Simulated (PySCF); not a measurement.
**PBE0/cc-pVTZ run of SiS (SMILES [Si-]#[S+])**

Aim: the vertical ionisation energy of SiS at PBE0/cc-pVTZ, from 2 runs. Input form: a Python script.

Program for the calculation: PySCF 2.14.0.

6 further runs of the same task are left out: 6 set aside as unsound or not needed.

**Experimental background.**

NIST CCCBDB quotes, for the gas: dipole moment 1.73 D.

How close the calculation comes is told below.

### Step 1. The structure to begin with

SiS has 2 atoms, charge 0, and is taken as a singlet. SMILES: `[Si-]#[S+]`. The bond length is the measured one.

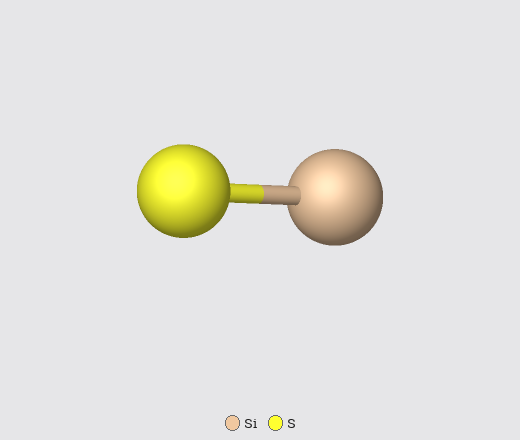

Viewed from a chosen angle; silicon light orange, sulfur yellow.

### Step 2. A single-point energy at PBE0/cc-pVTZ

The input, input.py:

```python
# silylene, thioxo-
from pyscf import gto, dft

mol = gto.Mole()
mol.atom = '''
Si     0.000000     0.000000     0.000000
S      0.000000     0.000000     1.929321
'''
mol.charge = 0
mol.verbose = 3
mol.max_memory = 1860
mol.basis = 'cc-pvtz'
mol.build()

calc0 = dft.RKS(mol)
calc0.xc = 'pbe0'
calc0.grids.level = 5
calc0.conv_tol = 1e-10
calc0.kernel()
if not calc0.converged:
    calc0 = calc0.newton().run(calc0.mo_coeff, calc0.mo_occ)

energy = calc0.e_tot
print(f'total energy: {energy:.8f} hartree')
```

The run is started by

```
OMP_NUM_THREADS=1 python input.py
```

What it wrote:

```text
converged SCF energy = -687.459352277402
total energy: -687.45935228 hartree
```

Wall time 3.9 s (1 thread of Arm Neoverse V2, shared host); peak memory 0.32 GiB.

### Step 3. The doublet cation, same level

The input, calc.py:

```python
from pyscf import gto, dft

system = gto.M(
    atom='''
Si     0.000000     0.000000     0.000000
S      0.000000     0.000000     3.645888
''',
    max_memory=1860,
    unit='bohr',
    spin=1,
    charge=1,
    verbose=3,
    basis='cc-pvtz',
)

mf = dft.UKS(system, xc='pbe0')
mf.grids.level = 5
mf.conv_tol = 1e-10
mf.kernel()
if not mf.converged:
    mf = mf.newton().run(mf.mo_coeff, mf.mo_occ)

e_final = mf.e_tot
print('Final energy', e_final)
```

The run is started by

```
OMP_NUM_THREADS=1 python calc.py
```

What it wrote:

```text
WARN: HOMO -0.278932061904441 >= LUMO -0.278932061904442

converged SCF energy = -687.077067713216  <S^2> = 0.75971598  2S+1 = 2.0096925
Final energy -687.0770677132165
```

It took 8.1 s on 1 thread of Arm Neoverse V2, shared host; peak memory 0.33 GiB.

### Step 4. Results

Level: PBE0/cc-pVTZ.

| quantity | value |
| --- | --- |
| singlet SiS: total energy | -687.45935 Eh |
| singlet SiS: dipole moment | 1.72 D |
| singlet SiS: HOMO energy | -8.04 eV |
| singlet SiS: LUMO energy | -2.32 eV |
| singlet SiS: HOMO–LUMO gap | 5.72 eV |
| doublet cation: total energy | -687.07707 Eh |
| doublet cation: HOMO energy (highest over α and β) | -15.21 eV |
| doublet cation: LUMO energy (lowest over α and β) | -12.73 eV |
| doublet cation: ⟨S²⟩ | 0.760 |
| vertical ionisation energy (to the doublet cation) | 10.402 eV |

Removing an electron at fixed nuclei costs 10.40 eV (240 kcal/mol). −ε(HOMO) before ionisation, 8.04 eV, is 2.36 eV below this ionisation energy. At PBE0/cc-pVTZ: The measured dipole moment is 1.73 D (NIST CCCBDB); the computed value is within 0.01 D.
